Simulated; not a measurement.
# V_Br–H₂ in KBr: formation energy and charge states

A Br vacancy with two hydrogen atoms (V_Br–H₂) in KBr (Fm3̄m), in a supercell of 54 atoms. The total energies were computed with PBEsol. Formation energies are given with chemical potentials of the pure elements. For Br that is the Br-rich limit. Other conditions shift all charge states alike, by an amount that depends on the compounds of H too. The solid line is the lowest formation energy, dotted lines continue each charge state, and the slope is the charge.

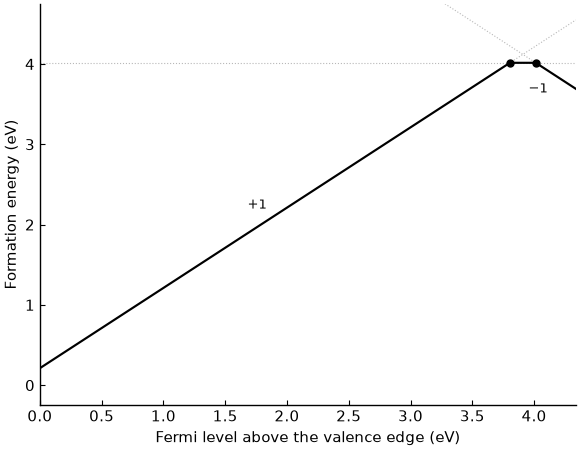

From the valence edge to the conduction edge the lowest charge state goes +1 → 0 → −1. The transition levels are ε(+1/0) = 3.80 eV and ε(0/−1) = 4.01 eV, counted from the valence edge.

Charge states from +1 to −1 were run. Charged states carry corrections for the periodic images and the potential's zero, of up to 0.41 eV. The gap of 4.34 eV is that of PBEsol, which is as a rule too small; with a hybrid functional levels can move by an eV or more too. The chemical potential of H is that of the pure element; where a compound with the host's elements holds it more firmly, the true limit is lower, which raises all these energies alike and leaves the levels alone.

Wall times in the study that this comes from, which may hold more runs than are used here, all on 4 threads of Arm Neoverse V1, shared host:

| run | level | formula | atoms | charge | k-mesh | cutoff | runs | wall time |
| --- | --- | --- | --- | --- | --- | --- | --- | --- |
| relaxation of atoms | PBEsol | K27H2Br26 | 55 | -1 | 1×1×1 | 420 eV | 1 | 3.2 min |
| relaxation of atoms | PBEsol, spin-polarised | K27H2Br26 | 55 | -1 | 1×1×1 | 420 eV | 1 | 7.7 min |
| relaxation of atoms | PBEsol, spin-polarised | K27H2Br26 | 55 | 0 | 1×1×1 | 420 eV | 1 | 14 min |
| relaxation of atoms | PBEsol | K27H2Br26 | 55 | +1 | 1×1×1 | 420 eV | 1 | 3.9 min |
| relaxation of atoms | PBEsol, spin-polarised | K27H2Br26 | 55 | +1 | 1×1×1 | 420 eV | 1 | 12 min |
| SCF and bands | PBEsol | KBr | 2 | 0 | 3×3×3 | 420 eV | 1 | 0.78 s |
| SCF, from a saved state | PBEsol | K27H2Br26 | 55 | -1 | 2×2×2 | 420 eV | 1 | 2.6 min |
| SCF, from a saved state | PBEsol, spin-polarised | K27H2Br26 | 55 | 0 | 2×2×2 | 420 eV | 4 | 5.6 to 6.3 min each |
| SCF and fields at the nuclei, from a saved state | PBEsol, spin-polarised | K27H2Br26 | 55 | -1 | 2×2×2 | 420 eV | 1 | 6.2 min |
| SCF and fields at the nuclei, from a saved state | PBEsol, spin-polarised | K27H2Br26 | 55 | 0 | 2×2×2 | 420 eV | 1 | 5.7 min |
| SCF, from a saved state | PBEsol | K27H2Br26 | 55 | +1 | 2×2×2 | 420 eV | 1 | 2.7 min |
| SCF and fields at the nuclei, from a saved state | PBEsol, spin-polarised | K27H2Br26 | 55 | +1 | 2×2×2 | 420 eV | 1 | 5.9 min |
| SCF and bands | PBEsol | KBr | 2 | 0 | 6×6×6 | 420 eV | 1 | 1 s |
| place-levels (post-processing) | PBEsol | K27H2Br26 | 55 | 0 | – | – | 1 | 0.58 s |

Each time is that of one step. Some steps read the files of earlier runs, which need not all be listed here.
